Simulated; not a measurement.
**Single-point calculation of HfO2**

The run: single-point calculation of HfO2 (P4₂/mnm, 12 atoms in the cell). Method and program: DFT r2SCAN, scalar-relativistic, plane waves, PAW, no spin polarisation.

The structure derives from a Materials Project entry. It belongs to a series of runs on one base structure; here: band edges sought over the zone. Figures and captions count atoms from 1; the log counts them from 0 in places.

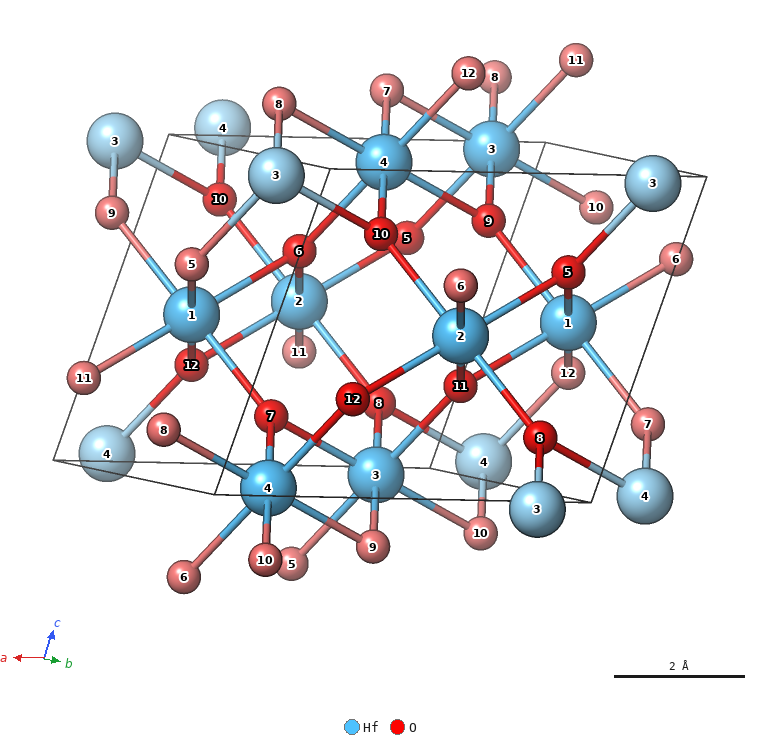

**Figure 1.** The structure (ball-and-stick view of the cell of the calculation, seen at an oblique angle; neighbours outside the cell are drawn fainter; atoms are numbered from 1 in the order of the input). An atom can appear more than once, as a periodic image. Near neighbours in the periodic cell (some may lie outside the picture): Hf has 6 O at 2.09 Å; O has 3 Hf at 2.09 Å.

### Input file
```yaml
crystal:
  lattice:
    - [-4.838569659, 0.0, 3.220502233]
    - [4.838569659, 0.0, 3.220502233]
    - [0.0, 4.838569659, -3.220502233]
  atoms:
    - { symbol: Hf, position: [0.0, 0.5, 0.5] }
    - { symbol: Hf, position: [0.5, 0.0, 0.5] }
    - { symbol: Hf, position: [0.25, 0.25, 0.0] }
    - { symbol: Hf, position: [0.75, 0.75, 0.0] }
    - { symbol: O, position: [0.25, 0.9448832834, 0.6948832834] }
    - { symbol: O, position: [0.75, 0.4448832834, 0.6948832834] }
    - { symbol: O, position: [0.6948832834, 0.5, 0.1948832834] }
    - { symbol: O, position: [0.1948832834, 0.0, 0.1948832834] }
    - { symbol: O, position: [0.3051167166, 0.5, 0.8051167166] }
    - { symbol: O, position: [0.8051167166, 0.0, 0.8051167166] }
    - { symbol: O, position: [0.25, 0.5551167166, 0.3051167166] }
    - { symbol: O, position: [0.75, 0.0551167166, 0.3051167166] }
basis:
  ecutwfc: 500
kpoints:
  mp_grid: { grid: [6, 6, 6] }
  band_path: { path: [VBM, CBM], npoints: 2 }
hamiltonian:
  xc: r2scan
scf:
  occupations: { method: gaussian, width: 0.02 }
output:
  forces: true
  stress: true
  eigenvalues: true
checkpoint:
  read: start.run
  write: ck
  compress: false
  write_wavefunctions: false
  write_every: 100000
```

Hardware: 2 threads of Intel Xeon (Sapphire Rapids), 32 GiB of memory available, shared host.

Command:
```bash
dft run input.yaml --threads 2 --pin off --max-ram 5120MiB --backend cpu --events-out ev --progress --plain --runs-dir out
```

### Output
```
Engine: dft, x86_64-unknown-linux-gnu
Pseudopotentials: kind: paw
Pseudopotential: Hf, paw, valence charge 26, recommended cutoff 500 eV (meta_gga), Hf.paw
Pseudopotential: O, paw, valence charge 6, recommended cutoff 500 eV (meta_gga), O.paw
Functional definition: r2SCAN
  parameter k0 = 0.174
  parameter k1 = 0.065
  parameter a1 = 4.9479
  exchange = r2scan_x(k0 = k0, k1 = k1, a1 = a1)
  correlation = r2scan_c
Crystal: 12 atoms, lattice volume = 150.795 Å³
Basis set: ecut = 500 eV, 3875 PW (Γ), exchange–correlation on 180×180×180 points (64 copies of the dense FFT grid, shifted against one another)
Bands: 92, of which v1, the nominal top of the filled ones, is band 76 counted from 1 (75 counted from 0)
Symmetry: 32 space group operations
Space group: P42/mnm (ITA 136), of the structure as read, at distance tolerance 5.3e-5 Å
k-points: 30 of 216
Non-local potential: Hf, projectors of the file, l = 0: 3, l = 1: 2, l = 2: 2, l = 3: 3
Non-local potential: O, projectors of the file, l = 0: 2, l = 1: 2, l = 2: 1
PAW form: soft (Blöchl's): semilocal exchange-correlation on the pseudo side does not see the compensation charge
PAW frozen core: Hf, regenerated for the run's functional (the file was generated under x = pbe(κ = 0.804, μ = 0.2195149727645171), c = pbe(β = 0.06672455060314922))
PAW frozen core: O, regenerated for the run's functional (the file was generated under x = pbe(κ = 0.804, μ = 0.2195149727645171), c = pbe(β = 0.06672455060314922))
PAW one-centre angular grid: Hf, 974 points (default); XC on 160 Gauss nodes
PAW one-centre angular grid: O, 302 points (default); XC on 160 Gauss nodes
Initial density: read from a saved state, or passed on in memory by an earlier SCF of this step, an earlier step, the calling program or the single point that the run made first
Initial wavefunctions: pseudopotential atomic-orbital guess
Functional: x = r2scan, c = r2scan; τ floored in thin density (d = 2e-4 eV/Å³)
iter 1 solved again at ethr=5.97e-8 eV; its pass at ethr=3.10e-3 eV (dr2=9.08e-5 eV) is discarded
SCF iter   1: F=—  HF=-67505.243244 eV  |F-HF|=—  |Δ(HF+E_count)|=         —  Δρ=5.89e-7  dr2=2.85e-10  dr2_τ=1.35e-10  ethr=5.97e-8  ⟨swp⟩=3.7  Hψ=16982  notcnv=0
eigensolver tolerance schedule: the retry pair's looser diagonalisation over-reported the residual by 318160.87 of it (diagonalisation noise at an unbounded share of the residual, at the tolerance the schedule requests for it); recorded, not acted on — ethr = c·dr2/N_el stays at c = 1.0e-1
preconditioner: auto → Resta (q_TF=auto, 2.732 Å⁻¹)  ε∞=4.7  [insulator: Δε(μ)=4.533 eV  Ē_g=18.808 eV  σ=0.020 eV  W_gap=1.00  n_scr=54 (ndim 8)  ℏωp=36.3 eV  f_vac=0.096  D(μ)=0.00/eV (n_scr^D=0)  ε∞_Penn≈4.7]
SCF iter   2: F=-67505.243243 eV  HF=-67505.243243 eV  |F-HF|=7.28e-11  |Δ(HF+E_count)|=   8.50e-7  Δρ=1.95e-7  dr2=6.42e-11  dr2_τ=6.83e-11  ethr=1.00e-12  ⟨swp⟩=7.0  Hψ=10467  notcnv=0
SCF 1 converged in 2 iterations: F = -67505.243243 eV  dr2 = 6.42e-11
  greatest PAW one-centre occupation: 0.999 electrons in one spin orbital (limit 2), on the Hf atom at site 1 (counted from 0), in its partial waves of l = 3
NSCF: frozen V_eff on 30 k-points
NSCF: frozen V_eff on 30 k-points
NSCF: frozen V_eff on 30 k-points
NSCF: frozen V_eff on 23 k-points
NSCF: frozen V_eff on 4 k-points
NSCF: frozen V_eff on 3 k-points
NSCF: frozen V_eff on 3 k-points
NSCF: frozen V_eff on 3 k-points
NSCF: frozen V_eff on 3 k-points
SCF converged after 2 iterations
Free energy (F): -67505.243243 eV
Harris-Foulkes:  -67505.243243 eV  (|F-HF|=7.28e-11)
Internal energy: -67505.243243 eV  (E = F + TS)
E sigma→0 (E₀):  -67505.243243 eV
Fermi energy:    14.276542 eV
--- Per-component energies (eV) ---
  E_band       = -364.701670
  E_kinetic    = 3093.457727
  E_local      = -26055.822163  (includes V_loc(G=0)·N_el)
  E_nonlocal   = -4608.056861
  E_hartree    = 11859.422646
  E_xc         = -1721.362092
  E_vxc        = -2018.681045  (∫ρ·V_xc dr)
  E_paw        = -29088.516624  (= ΣΔE_a)
  E_vpaw       = 5393.974321  (= ΣTr[D̂ρ^β])
  E_aug_tail   = 0.008092  (compensation charges beyond the density's cutoff)
  E_vtau       = 111.572258  (kinetic-family band-sum trace: ∫τ·v_τ [+ j·A + Jᵃ·Aᵃ] dr)
  E_ewald      = -20985.404528
  E_core_change = 1.030560  (= ΣΔE_core)
  E_smearing   = -0.000000  (= −TS)
  E_closure    = -0.000000  (closes the sum)
  Σ components = -67505.243243   (vs F -67505.243243, Δ=0.00e0)
--- Forces (eV/Å), atoms counted from 1 ---
  atom   1  Hf    -0.00000000     0.00000000     0.00000000
  atom   2  Hf    -0.00000000     0.00000000     0.00000000
  atom   3  Hf    -0.00000000     0.00000000     0.00000000
  atom   4  Hf    -0.00000000     0.00000000     0.00000000
  atom   5  O      0.00371605     0.00371605     0.00000000
  atom   6  O      0.00371605     0.00371605    -0.00000000
  atom   7  O     -0.00371605     0.00371605    -0.00000000
  atom   8  O     -0.00371605     0.00371605    -0.00000000
  atom   9  O      0.00371605    -0.00371605     0.00000000
  atom  10  O      0.00371605    -0.00371605    -0.00000000
  atom  11  O     -0.00371605    -0.00371605    -0.00000000
  atom  12  O     -0.00371605    -0.00371605    -0.00000000
  max |Σ_I F_I| component: 9.54e-18 eV/Å
--- Stress (GPa, compression-positive) ---
       -0.045406       0.000000       0.000000
        0.000000      -0.045406       0.000000
       -0.000000       0.000000      -0.037021
  P = ⅓ Tr σ = -0.0426 GPa (-0.426 kbar)
--- Band table (eV; the first three rows and the last of 30) ---
  k-point 0: bands = ["-49.9406", "-49.9305", "-49.9150", "-49.9150", "-18.4001", "-18.4001", "-18.2403", "-18.2403", "-17.9973", "-17.9973", "-17.9750", "-17.9750", "-17.9286", "-17.9286", "-17.8071", "-17.7465", "-6.5905", "-5.8479", "-5.5038", "-5.5038", "-5.1070", "-5.1070", "-4.7505", "-4.7505", "1.6936", "1.6936", "1.7033", "1.7401", "1.7401", "1.7408", "1.7453", "1.7453", "1.7461", "1.7461", "1.7483", "1.7483", "1.7509", "1.7509", "1.7536", "1.7536", "1.7559", "1.7559", "1.7732", "1.7799", "1.7901", "1.7901", "1.7972", "1.7994", "1.7994", "1.8022", "1.8749", "1.8749", "6.5229", "6.9665", "7.7041", "7.9280", "7.9280", "8.0281", "8.0281", "8.4414", "8.4414", "8.8961", "8.8961", "9.9786", "9.9786", "10.1738", "10.1738", "10.3900", "10.9458", "10.9458", "11.3363", "11.5230", "11.5230", "11.6011", "11.6011", "12.0103", "16.5428", "16.6859", "17.6795", "17.6795", "17.7808", "18.1569", "18.1569", "18.4160", "18.4160", "18.9721", "18.9852", "18.9852", "20.4497", "20.9056", "21.9395", "21.9395"]
  k-point 1: bands = ["-49.9400", "-49.9312", "-49.9150", "-49.9150", "-18.4108", "-18.4108", "-18.2242", "-18.2227", "-17.9858", "-17.9858", "-17.9734", "-17.9734", "-17.9493", "-17.9475", "-17.8030", "-17.7505", "-6.4882", "-5.8034", "-5.6376", "-5.6376", "-4.9681", "-4.9681", "-4.8607", "-4.8172", "1.6981", "1.7006", "1.7064", "1.7340", "1.7340", "1.7396", "1.7454", "1.7454", "1.7458", "1.7461", "1.7489", "1.7489", "1.7501", "1.7501", "1.7526", "1.7526", "1.7593", "1.7593", "1.7737", "1.7790", "1.7790", "1.7794", "1.7958", "1.8009", "1.8184", "1.8184", "1.8528", "1.8578", "6.7517", "7.1438", "7.6374", "7.6374", "7.8720", "8.3286", "8.3286", "8.4604", "8.4699", "8.9514", "8.9514", "9.9680", "10.0194", "10.0194", "10.0987", "10.3857", "10.8754", "10.8754", "11.1888", "11.2062", "11.4079", "11.4079", "11.4133", "11.9178", "16.7285", "16.8220", "17.3386", "17.3386", "17.9446", "18.2899", "18.3113", "18.6810", "18.6810", "19.0619", "19.0619", "19.3383", "20.2257", "21.1095", "21.9307", "21.9307"]
  k-point 2: bands = ["-49.9381", "-49.9330", "-49.9150", "-49.9150", "-18.4306", "-18.4306", "-18.1814", "-18.1773", "-18.0005", "-17.9961", "-17.9753", "-17.9753", "-17.9596", "-17.9596", "-17.7919", "-17.7616", "-6.2112", "-5.8057", "-5.8057", "-5.7247", "-5.1057", "-4.9873", "-4.7900", "-4.7900", "1.7123", "1.7149", "1.7200", "1.7252", "1.7252", "1.7349", "1.7433", "1.7433", "1.7466", "1.7477", "1.7482", "1.7484", "1.7491", "1.7491", "1.7532", "1.7532", "1.7619", "1.7619", "1.7731", "1.7731", "1.7750", "1.7783", "1.7938", "1.7976", "1.8072", "1.8183", "1.8398", "1.8398", "7.3185", "7.4239", "7.4239", "7.5775", "8.3713", "8.4157", "8.4157", "8.5054", "8.5234", "9.3009", "9.3009", "9.5056", "9.7387", "10.0949", "10.0949", "10.2375", "10.4249", "10.6269", "10.6269", "10.9020", "11.2041", "11.2041", "11.2300", "11.6639", "16.9204", "16.9204", "17.0512", "17.0678", "18.4020", "18.5853", "18.6252", "18.8402", "18.8402", "19.3256", "19.3256", "19.6739", "20.2063", "21.6031", "21.8729", "21.8729"]
  k-point 29: bands = ["-49.9355", "-49.9355", "-49.9150", "-49.9150", "-18.4016", "-18.4016", "-18.2600", "-18.2600", "-17.9929", "-17.9929", "-17.9723", "-17.9723", "-17.9167", "-17.9167", "-17.7765", "-17.7765", "-6.1554", "-6.1554", "-5.4494", "-5.4494", "-5.1804", "-5.1804", "-4.8136", "-4.8136", "1.6922", "1.6922", "1.7214", "1.7214", "1.7388", "1.7388", "1.7444", "1.7444", "1.7480", "1.7480", "1.7522", "1.7522", "1.7530", "1.7530", "1.7536", "1.7536", "1.7590", "1.7590", "1.7768", "1.7768", "1.7905", "1.7905", "1.7957", "1.7957", "1.8004", "1.8004", "1.8500", "1.8500", "6.7399", "6.7399", "8.0089", "8.0089", "8.3644", "8.3644", "8.7222", "8.7222", "8.9091", "8.9091", "9.6960", "9.6960", "9.9520", "9.9520", "9.9644", "9.9644", "10.2687", "10.2687", "10.9083", "10.9083", "11.0288", "11.0288", "11.2471", "11.2471", "16.7633", "16.7633", "18.1335", "18.1335", "18.2188", "18.2188", "18.6383", "18.6383", "18.6551", "18.6551", "19.1739", "19.1739", "21.1994", "21.1994", "22.3219", "22.3219"]
```

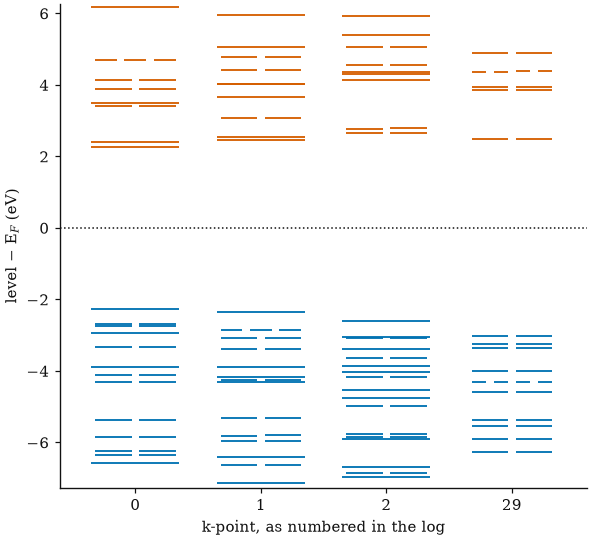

**Figure 2.** Kohn–Sham levels near the Fermi level (dotted) at the few k-points that the log prints; levels within 0.02 eV of each other stand side by side. Among these points the highest filled and lowest empty levels are 4.53 eV apart, which is the gap on the mesh.

### Key numbers

- outcome: converged
- space group (tolerance 0.01 Å): P4₂/mnm (136)
- electrons treated: 152
- free energy: −67505.2432 eV
- Fermi energy: 14.277 eV
- gap on the k-point mesh: 4.53 eV
- gap on the band path: 4.53 eV
- pressure: −0.04 GPa
- largest force (length of the vector): 0.005 eV/Å
- wall time: 32 s (CPU time 64 s)
- peak memory: 1.1 GiB

Spin–orbit coupling is left out, which matters for Hf.
